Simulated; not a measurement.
# I_F in LiF: formation energy and charge states

I on an F site (I_F) in LiF (Fm3̄m), in a supercell of 54 atoms. The energies are HSE06 results of an electronic-structure code. Formation energies are given with chemical potentials of the pure elements. For F that is the F-rich limit. Other conditions shift all charge states alike, by an amount that depends on the compounds of I too. The solid line is the lowest formation energy, dotted lines continue each charge state, and the slope is the charge.

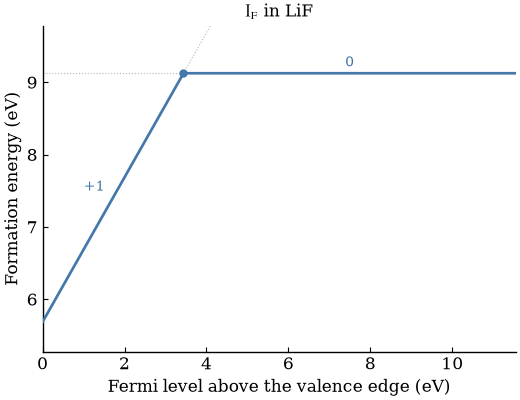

As the Fermi level rises through the gap, the lowest state goes +1 → 0. The transition level is ε(+1/0) = 3.44 eV, counted from the valence edge.

Charge states from +1 to −1 were run. In charge state −1 carriers would sit in a band of the host, so it is left out. The corrections for finite cell size reach 1.17 eV. The gap is 11.55 eV in HSE06; for gaps this wide it too falls short as a rule. The chemical potential of I is that of the pure element; where a compound with the host's elements holds it more firmly, the true limit is lower, which raises all these energies alike and leaves the levels alone.

Unless a measurement is named, the values are calculated.

Wall times in the study that this comes from, which may hold more runs than are used here, all on 4 threads of Arm Neoverse V1, shared host:

| run | level | formula | atoms | charge | k-mesh | cutoff | runs | wall time |
| --- | --- | --- | --- | --- | --- | --- | --- | --- |
| relaxation of atoms, from a saved state | HSE06, spin-polarised | Li27IF26 | 54 | -1 | 1×1×1 | 420 eV | 1 | 2.8 min |
| relaxation of atoms, from a saved state | HSE06 | Li27IF26 | 54 | 0 | 1×1×1 | 420 eV | 1 | 2 min |
| relaxation of atoms, from a saved state | HSE06, spin-polarised | Li27IF26 | 54 | +1 | 1×1×1 | 420 eV | 1 | 3.3 min |
| SCF and fields at the nuclei, from a saved state | HSE06, spin-polarised | Li27IF26 | 54 | -1 | 1×1×1 | 420 eV | 1 | 70 s |
| SCF, from a saved state | HSE06 | Li27IF26 | 54 | 0 | 1×1×1 | 420 eV | 2 | 26 to 67 s each |
| SCF and fields at the nuclei, from a saved state | HSE06, spin-polarised | Li27IF26 | 54 | +1 | 1×1×1 | 420 eV | 1 | 58 s |
| SCF and bands | HSE06 | LiF | 2 | 0 | 3×3×3 | 420 eV | 2 | 9.2 s to 2.4 min each |
| SCF, from a saved state | HSE06, spin-polarised | Li27IF26 | 54 | -1 | 1×1×1 | 420 eV | 1 | 2.9 min |
| SCF, from a saved state | HSE06, spin-polarised | Li27IF26 | 54 | +1 | 1×1×1 | 420 eV | 1 | 3 min |
| place-levels (post-processing) | HSE06 | Li27IF26 | 54 | 0 | – | – | 1 | 0.18 s |

Each time is that of one step. Some steps read the files of earlier runs, which need not all be listed here.
